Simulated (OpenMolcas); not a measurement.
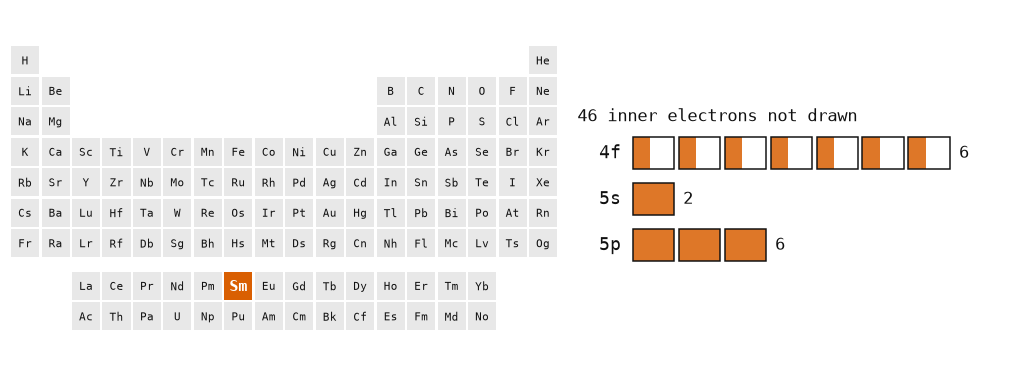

Left, the place of samarium in the periodic table; right, the outer shells of the leading configuration of the lowest level: a box for each of the 2l + 1 orbitals, shaded by the share of the shell that is filled, with the electron count at the right.

Sm²⁺: multiconfigurational calculation (part 1 of 2)

Sm²⁺, among 6 point charges of −1 e at 2.66 Å, octahedron (Oh), whose field is part of the energies. Computed at this level: state-averaged CASSCF, active space 6 electrons in the shell 4f, basis ANO-RCC-VDZP, DKH2 scalar Hamiltonian, spin-orbit coupling by RASSI with atomic mean-field integrals (OpenMolcas).

### Input file
```
&GATEWAY
Coord
1

Sm 0.0 0.0 0.0
Basis=ANO-RCC-VDZP
Group=XYZ
NoMove
AngMom=0.0 0.0 0.0
AMFI
XField
3 Angstrom 0
2.660000 0.000000 0.000000 -1.000000
0.000000 2.660000 0.000000 -1.000000
0.000000 0.000000 2.660000 -1.000000
&SEWARD
&RASSCF
FileOrb=start.orb
Symmetry=1
Spin=7
nActEl=6 0 0
Inactive=15 12
Ras2=0 7
CIRoot=7 7 1
SDav=7
CIMx=300
Iter=120 100
PrWF=0.3
OrbListing=Nothing
MaxOrb=0
>>> COPY $Project.JobIph JOB001
&RASSCF
FileOrb=start.orb
Symmetry=1
Spin=5
nActEl=6 0 0
Inactive=15 12
Ras2=0 7
CIRoot=140 140 1
SDav=140
CIMx=300
Iter=120 100
PrWF=0.3
OrbListing=Nothing
MaxOrb=0
CIOnly
>>> COPY $Project.JobIph JOB002
&RASSCF
FileOrb=start.orb
Symmetry=1
Spin=3
nActEl=6 0 0
Inactive=15 12
Ras2=0 7
CIRoot=162 162 1
SDav=588
CIMx=300
Iter=120 100
PrWF=0.3
OrbListing=Nothing
MaxOrb=0
CIOnly
>>> COPY $Project.JobIph JOB003
&RASSCF
FileOrb=start.orb
Symmetry=1
Spin=1
nActEl=6 0 0
Inactive=15 12
Ras2=0 7
CIRoot=162 162 1
SDav=490
CIMx=300
Iter=120 100
PrWF=0.3
OrbListing=Nothing
MaxOrb=0
CIOnly
>>> COPY $Project.JobIph JOB004
&RASSI
NrOfJobIphs=3 7 86 75
1 2 3 4 5 6 7
1 2 3 4 5 6 7 8 9 10 11 12 13 14 15 16 17 18 19 20 21 22 23 24 25 26 27
28 29 30 31 32 33 34 35 36 37 38 39 40 41 42 43 44 45 46 47 48 49 50 51
52 53 54 55 56 57 58 59 60 61 62 63 64 65 66 67 68 69 70 71 72 73 74 75
76 77 78 79 80 81 82 83 84 85 86
1 2 3 4 5 6 7 8 9 10 11 12 13 14 15 16 17 18 19 20 21 22 23 24 25 26 27
28 29 30 31 32 33 34 35 36 37 38 39 40 41 42 43 44 45 46 47 48 49 50 51
52 53 54 55 56 57 58 59 60 61 62 63 64 65 66 67 68 69 70 71 72 73 74 75
IphNames
JOB001
JOB002
JOB003
EJob
SpinOrbit
DIPRint=1.0
SOCoupling=1000.0
Subsets=2
Property=9
'ANGMOM' 1 'ANGMOM' 2 'ANGMOM' 3 'MLTPL  1' 1 'MLTPL  1' 2 'MLTPL  1' 3
'AMFI' 1 'AMFI' 2 'AMFI' 3
SOProperty=3
'ANGMOM' 1 'ANGMOM' 2 'ANGMOM' 3
```

The file start.orb holds starting orbitals from an earlier step. A driver script formed the levels outside the program, from RASSI's spin-orbit matrix and the active-space energies, averaged over the components of each term or state.

### Output (extracts)
```
--- SEWARD ---
Basis set label: SM.ANO-RCC...7S6P4D2F1G.

      Electronic valence basis set:
      ------------------
      Associated Effective Charge  62.000000 au
      Associated Actual Charge     62.000000 au
      Nuclear Model: Point charge

      Shell  nPrim  nBasis  Cartesian Spherical Contaminant
         s      25       7        X
         p      22       6        X
         d      15       4                 X
         f      11       2                 X
         g       4       1                 X
                  Relativistic Douglas-Kroll-Hess integrals:
                    - DKH order of Hamiltonian: 2
                    - DKH order of Properties : 0
                  Atomic mean-field integrals
--- RASSCF ---
Wave function specifications:
      -----------------------------

      Number of closed shell electrons          54
      Number of electrons in active shells       6
      Max number of holes in RAS1 space          0
      Max nr of electrons in RAS3 space          0
      Number of inactive orbitals               27
      Number of active orbitals                  7
      Number of secondary orbitals              34
      Spin quantum number                      3.0
      State symmetry                             1
Orbital specifications:
      -----------------------

      Symmetry species                           1   2
                                                ag  au
      Frozen orbitals                            0   0
      Inactive orbitals                         15  12
      Active orbitals                            0   7
      RAS1 orbitals                              0   0
      RAS2 orbitals                              0   7
      RAS3 orbitals                              0   0
      Secondary orbitals                        21  13
      Deleted orbitals                           0   0
      Number of basis functions                 36  32
      Number of CSFs                             7
      Number of root(s) required                 7
      Iter CI   SX   CI       RASSCF       Energy    max ROT     max BLB   max BLB  Level Ln srch  Step   QN
          iter iter root      energy       change     param      element    value   shift minimum  type update
 Nr of preliminary CI iterations:   1
      Total energies have been shifted. Add               -10000.00 au
        1   1    8    0  -420.25984642    0.00E+00  -2.64E-02   12  25 2  5.55E-02*  0.53   0.00    SX    NO
        2   1    7    0  -420.26429216   -4.45E-03* -1.63E-02    9  25 2  3.87E-02*  0.43   0.00    SX    NO
        3   1    7    0  -420.26578654   -1.49E-03*  1.20E-02   13  26 1  2.60E-02*  0.50   0.00    SX    NO
        4   1    7    0  -420.26657805   -7.92E-04*  8.10E-03   11  24 1 -1.85E-02*  0.45   0.00    SX    NO
        5   1    7    0  -420.26692266   -3.45E-04*  3.31E-03   10  23 1  1.29E-02*  0.48   0.58    LS   YES
        6   1    6    0  -420.26727646   -3.54E-04*  2.26E-04   10  20 2  6.74E-04*  0.47   1.02    QN   YES
        7   1    6    0  -420.26727787   -1.41E-06*  1.19E-04   10  20 2  3.26E-04*  0.47   1.53    LS   YES
        8   1    6    0  -420.26727806   -1.91E-07* -4.35E-05   10  20 2  1.43E-04*  0.47   1.00    QN   YES
        9   1    4    0  -420.26727811   -4.89E-08* -5.16E-06   12  22 2  1.47E-05   0.47   1.10    QN   YES
       10   1    3    0  -420.26727811   -6.40E-10  -9.94E-07   15  16 1 -4.19E-06   0.47   1.09    QN   YES
      Convergence after 10 iterations
       11   1    3    0  -420.26727811   -2.18E-11  -9.94E-07   15  16 1 -8.47E-07   0.47   1.09    QN   YES
      Natural orbitals and occupation numbers for root  1
      sym 2:   1.000000   1.000000   1.000000   1.000000   0.000000   1.000000   1.000000
      Natural orbitals and occupation numbers for root  2
      sym 2:   1.000000   1.000000  -0.000000   1.000000   1.000000   1.000000   1.000000
      Natural orbitals and occupation numbers for root  3
      sym 2:   1.000000   1.000000   1.000000  -0.000000   1.000000   1.000000   1.000000
::    RASSCF root number  1 Total energy: -10420.26782685
::    RASSCF root number  2 Total energy: -10420.26782685
::    RASSCF root number  3 Total energy: -10420.26782685
::    RASSCF root number  4 Total energy: -10420.26705266
::    RASSCF root number  5 Total energy: -10420.26705266
::    RASSCF root number  6 Total energy: -10420.26705266
::    RASSCF root number  7 Total energy: -10420.26630823
--- RASSCF ---
Wave function specifications:
      -----------------------------

      Number of closed shell electrons          54
      Number of electrons in active shells       6
      Max number of holes in RAS1 space          0
      Max nr of electrons in RAS3 space          0
      Number of inactive orbitals               27
      Number of active orbitals                  7
      Number of secondary orbitals              34
      Spin quantum number                      2.0
      State symmetry                             1
Orbital specifications:
      -----------------------

      Symmetry species                           1   2
                                                ag  au
      Frozen orbitals                            0   0
      Inactive orbitals                         15  12
      Active orbitals                            0   7
      RAS1 orbitals                              0   0
      RAS2 orbitals                              0   7
      RAS3 orbitals                              0   0
      Secondary orbitals                        21  13
      Deleted orbitals                           0   0
      Number of basis functions                 36  32
      Number of CSFs                           140
      Number of root(s) required               140
      Iter CI   SX   CI       RASSCF       Energy    max ROT     max BLB   max BLB  Level Ln srch  Step   QN
          iter iter root      energy       change     param      element    value   shift minimum  type update
 Nr of preliminary CI iterations:   1
        1   1    0    0-10420.06706098    0.00E+00   0.00E+00   14  27 2 -1.80E-02*  0.00   0.00    SX    NO
      Natural orbitals and occupation numbers for root  1
      sym 2:   0.770247   0.910287   0.908492   0.922127   0.771400   0.827470   0.889978
      Natural orbitals and occupation numbers for root  2
      sym 2:   0.827357   0.906449   0.922367   0.771450   0.770431   0.912284   0.889662
      Natural orbitals and occupation numbers for root  3
      sym 2:   0.909533   0.890710   0.770169   0.909311   0.921363   0.770314   0.828599
::    RASSCF root number  1 Total energy: -10420.16873198
::    RASSCF root number  2 Total energy: -10420.16873198
::    RASSCF root number  3 Total energy: -10420.16873198
::    RASSCF root number  4 Total energy: -10420.16844139
::    RASSCF root number  5 Total energy: -10420.16844139
::    RASSCF root number  6 Total energy: -10420.15482163
::    RASSCF root number  7 Total energy: -10420.15482163
::    RASSCF root number  8 Total energy: -10420.15482163
::    RASSCF root number  9 Total energy: -10420.15474055
::    RASSCF root number 10 Total energy: -10420.15474055
::    RASSCF root number 11 Total energy: -10420.15449782
::    RASSCF root number 12 Total energy: -10420.15449782
::    RASSCF root number 13 Total energy: -10420.15449782
::    RASSCF root number 14 Total energy: -10420.15415289
::    RASSCF root number 15 Total energy: -10420.15415289
::    RASSCF root number 16 Total energy: -10420.15415289
::    RASSCF root number 17 Total energy: -10420.15341808
::    RASSCF root number 18 Total energy: -10420.15341808
::    RASSCF root number 19 Total energy: -10420.15338071
::    RASSCF root number 20 Total energy: -10420.15338071
::    RASSCF root number 21 Total energy: -10420.15338071
::    RASSCF root number 22 Total energy: -10420.15331896
::    RASSCF root number 23 Total energy: -10420.14936643
::    RASSCF root number 24 Total energy: -10420.14921649
::    RASSCF root number 25 Total energy: -10420.14921649
::    RASSCF root number 26 Total energy: -10420.14921649
::    RASSCF root number 27 Total energy: -10420.14910272
::    RASSCF root number 28 Total energy: -10420.14910272
::    RASSCF root number 29 Total energy: -10420.14862299
::    RASSCF root number 30 Total energy: -10420.14862299
--- RASSCF ---
Wave function specifications:
      -----------------------------

      Number of closed shell electrons          54
      Number of electrons in active shells       6
      Max number of holes in RAS1 space          0
      Max nr of electrons in RAS3 space          0
      Number of inactive orbitals               27
      Number of active orbitals                  7
      Number of secondary orbitals              34
      Spin quantum number                      1.0
      State symmetry                             1
Orbital specifications:
      -----------------------

      Symmetry species                           1   2
                                                ag  au
      Frozen orbitals                            0   0
      Inactive orbitals                         15  12
      Active orbitals                            0   7
      RAS1 orbitals                              0   0
      RAS2 orbitals                              0   7
      RAS3 orbitals                              0   0
      Secondary orbitals                        21  13
      Deleted orbitals                           0   0
      Number of basis functions                 36  32
      Number of CSFs                           588
      Number of root(s) required               162
      Iter CI   SX   CI       RASSCF       Energy    max ROT     max BLB   max BLB  Level Ln srch  Step   QN
          iter iter root      energy       change     param      element    value   shift minimum  type update
 Nr of preliminary CI iterations:   1
        1   1    0    0-10420.06076389    0.00E+00   0.00E+00   14  27 2 -1.96E-02*  0.00   0.00    SX    NO
      Natural orbitals and occupation numbers for root  1
      sym 2:   0.844285   0.846170   0.860159   0.867350   0.845803   0.864818   0.871416
      Natural orbitals and occupation numbers for root  2
      sym 2:   0.842588   0.846419   0.861966   0.863590   0.846173   0.873237   0.866027
      Natural orbitals and occupation numbers for root  3
      sym 2:   0.845820   0.861652   0.846148   0.872519   0.843392   0.867244   0.863224
::    RASSCF root number  1 Total energy: -10420.08515871
::    RASSCF root number  2 Total energy: -10420.08515871
::    RASSCF root number  3 Total energy: -10420.08515871
::    RASSCF root number  4 Total energy: -10420.08014665
::    RASSCF root number  5 Total energy: -10420.08014665
::    RASSCF root number  6 Total energy: -10420.08014665
::    RASSCF root number  7 Total energy: -10420.08013208
::    RASSCF root number  8 Total energy: -10420.08013208
::    RASSCF root number  9 Total energy: -10420.08013208
::    RASSCF root number 10 Total energy: -10420.08005180
::    RASSCF root number 11 Total energy: -10420.08000806
::    RASSCF root number 12 Total energy: -10420.08000806
::    RASSCF root number 13 Total energy: -10420.08000806
::    RASSCF root number 14 Total energy: -10420.07998828
::    RASSCF root number 15 Total energy: -10420.07998828
::    RASSCF root number 16 Total energy: -10420.07996460
::    RASSCF root number 17 Total energy: -10420.07996460
::    RASSCF root number 18 Total energy: -10420.07996460
::    RASSCF root number 19 Total energy: -10420.07975834
::    RASSCF root number 20 Total energy: -10420.07975834
::    RASSCF root number 21 Total energy: -10420.07975834
::    RASSCF root number 22 Total energy: -10420.07975290
::    RASSCF root number 23 Total energy: -10420.07975290
::    RASSCF root number 24 Total energy: -10420.07974687
::    RASSCF root number 25 Total energy: -10420.07974687
::    RASSCF root number 26 Total energy: -10420.07974687
::    RASSCF root number 27 Total energy: -10420.07645238
::    RASSCF root number 28 Total energy: -10420.07640682
::    RASSCF root number 29 Total energy: -10420.07640682
::    RASSCF root number 30 Total energy: -10420.07640682
--- RASSCF ---
Wave function specifications:
      -----------------------------

      Number of closed shell electrons          54
      Number of electrons in active shells       6
      Max number of holes in RAS1 space          0
      Max nr of electrons in RAS3 space          0
      Number of inactive orbitals               27
      Number of active orbitals                  7
      Number of secondary orbitals              34
      Spin quantum number                      0.0
      State symmetry                             1
Orbital specifications:
      -----------------------

      Symmetry species                           1   2
                                                ag  au
      Frozen orbitals                            0   0
      Inactive orbitals                         15  12
      Active orbitals                            0   7
      RAS1 orbitals                              0   0
      RAS2 orbitals                              0   7
      RAS3 orbitals                              0   0
      Secondary orbitals                        21  13
      Deleted orbitals                           0   0
      Number of basis functions                 36  32
      Number of CSFs                           490
      Number of root(s) required               162
      Iter CI   SX   CI       RASSCF       Energy    max ROT     max BLB   max BLB  Level Ln srch  Step   QN
          iter iter root      energy       change     param      element    value   shift minimum  type update
 Nr of preliminary CI iterations:   1
        1   1    0    0-10420.01360929    0.00E+00   0.00E+00   14  27 2 -2.38E-02*  0.00   0.00    SX    NO
      Natural orbitals and occupation numbers for root  1
      sym 2:   0.866716   0.856203   0.847883   0.847882   0.847883   0.866716   0.866716
      Natural orbitals and occupation numbers for root  2
      sym 2:   0.851462   0.989044   0.777657   1.020522   0.329152   1.019426   1.012738
      Natural orbitals and occupation numbers for root  3
      sym 2:   1.014601   0.989044   0.454065   0.527861   0.976384   1.015702   1.022342
::    RASSCF root number  1 Total energy: -10420.04742002
::    RASSCF root number  2 Total energy: -10420.04382011
::    RASSCF root number  3 Total energy: -10420.04382011
::    RASSCF root number  4 Total energy: -10420.04381963
::    RASSCF root number  5 Total energy: -10420.04381963
::    RASSCF root number  6 Total energy: -10420.04381963
::    RASSCF root number  7 Total energy: -10420.04381865
::    RASSCF root number  8 Total energy: -10420.04332743
::    RASSCF root number  9 Total energy: -10420.04332743
::    RASSCF root number 10 Total energy: -10420.04332743
::    RASSCF root number 11 Total energy: -10420.04331749
::    RASSCF root number 12 Total energy: -10420.04331749
::    RASSCF root number 13 Total energy: -10420.04331749
::    RASSCF root number 14 Total energy: -10420.04305108
::    RASSCF root number 15 Total energy: -10420.04305062
::    RASSCF root number 16 Total energy: -10420.04305062
::    RASSCF root number 17 Total energy: -10420.04305062
::    RASSCF root number 18 Total energy: -10420.04305046
::    RASSCF root number 19 Total energy: -10420.04305046
::    RASSCF root number 20 Total energy: -10420.04294018
::    RASSCF root number 21 Total energy: -10420.04294018
::    RASSCF root number 22 Total energy: -10420.04294018
::    RASSCF root number 23 Total energy: -10420.04291979
::    RASSCF root number 24 Total energy: -10420.04291979
::    RASSCF root number 25 Total energy: -10420.04291979
::    RASSCF root number 26 Total energy: -10420.04289855
::    RASSCF root number 27 Total energy: -10420.03824517
::    RASSCF root number 28 Total energy: -10420.03824517
::    RASSCF root number 29 Total energy: -10420.03824517
::    RASSCF root number 30 Total energy: -10420.03819463
```

(Continued in part 2.) Outcome of the run: converged.

Timing: the OpenMolcas run behind this took 7.4 min of wall time on one thread (processor not recorded).
